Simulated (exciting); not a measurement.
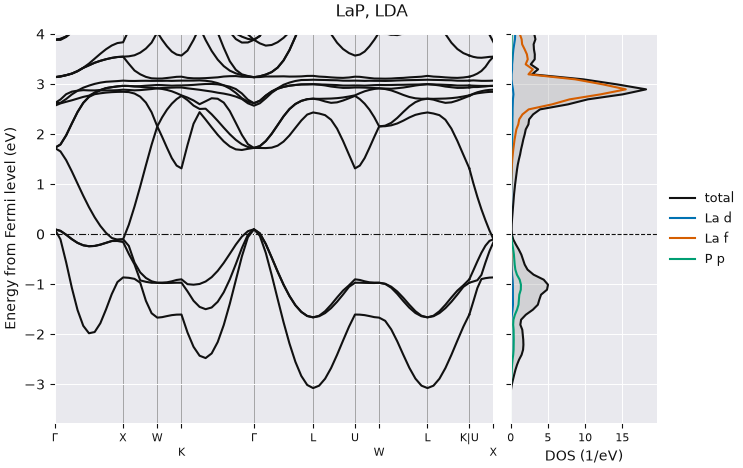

Band structure and density of states. Energies are counted from the Fermi level. The partial curves are projected inside the muffin-tin spheres; the rest of the total lies in parts that aren't drawn and between the spheres.

This input was run:

```xml
<input>
  <title>LaP</title>
  <structure speciespath="./" tshift="false">
    <crystal scale="1">
      <basevect>0.000000000000 5.692799950435 5.692799950435</basevect>
      <basevect>5.692799950435 0.000000000000 5.692799950435</basevect>
      <basevect>5.692799950435 5.692799950435 0.000000000000</basevect>
    </crystal>
    <species speciesfile="La.xml" rmt="2.3">
      <atom coord="0.000000000000 0.000000000000 0.000000000000"/>
    </species>
    <species speciesfile="P.xml" rmt="2">
      <atom coord="0.500000000000 0.500000000000 0.500000000000"/>
    </species>
  </structure>
  <groundstate do="fromscratch" ngridk="8 8 8" rgkmax="8.3" gmaxvr="14" lmaxapw="10" lmaxmat="10" lmaxvr="8" xctype="LDA_PW" stype="Fermi Dirac" swidth="0.00183747" nempty="16" ValenceRelativity="iora*" epsengy="1e-05" epspot="1e-05" maxscl="60" outputlevel="high"/>
  <properties>
    <bandstructure>
      <plot1d>
        <path steps="80">
          <point coord="0 0 0" label="G"/>
          <point coord="0.5 0 0.5" label="X"/>
          <point coord="0.5 0.25 0.75" label="W"/>
          <point coord="0.375 0.375 0.75" label="K"/>
          <point coord="0 0 0" label="G"/>
          <point coord="0.5 0.5 0.5" label="L"/>
          <point coord="0.625 0.25 0.625" label="U"/>
          <point coord="0.5 0.25 0.75" label="W"/>
          <point coord="0.5 0.5 0.5" label="L"/>
          <point coord="0.375 0.375 0.75" label="K" breakafter="true"/>
          <point coord="0.625 0.25 0.625" label="U"/>
          <point coord="0.5 0 0.5" label="X"/>
        </path>
      </plot1d>
    </bandstructure>
    <dos nwdos="300" winddos="-0.6 0.5" inttype="tetra" ngrdos="100" nsmdos="1" lmirep="true"/>
  </properties>
</input>
```

System: rocksalt LaP, space group Fm-3m (No. 225), 2 atoms in the primitive cell.

Level of theory: LDA, all-electron LAPW+lo, shipped species files, valence relativity iora*, no spin polarisation, no spin-orbit coupling, 8×8×8 k mesh, Fermi-Dirac smearing of 0.05 eV; code exciting sodium.

> Is there a gap at the Fermi level?

A metal: bands cross the Fermi level along this path.

> What is the density of states at the Fermi level?

The density of states is about 0.2 per eV and cell at the Fermi level (mean within 0.1 eV) and changes fast nearby: within 0.3 eV it runs from 0.12 to 1.1 per eV and cell.

Spin-orbit coupling is left out, which matters for La. The bands overlap only a little at an even electron count, and semilocal functionals can close small gaps, so the real material need not be a metal. Bands are joined in order of energy, so crossings between the computed points show as kinks or gaps.

Timing: the LDA band structure behind this (2 atoms in its input) took 2.1 min of wall time on one thread of Arm Neoverse V2. The command was `OMP_NUM_THREADS=1 exciting_smp`. The host was shared, so the time is rough.
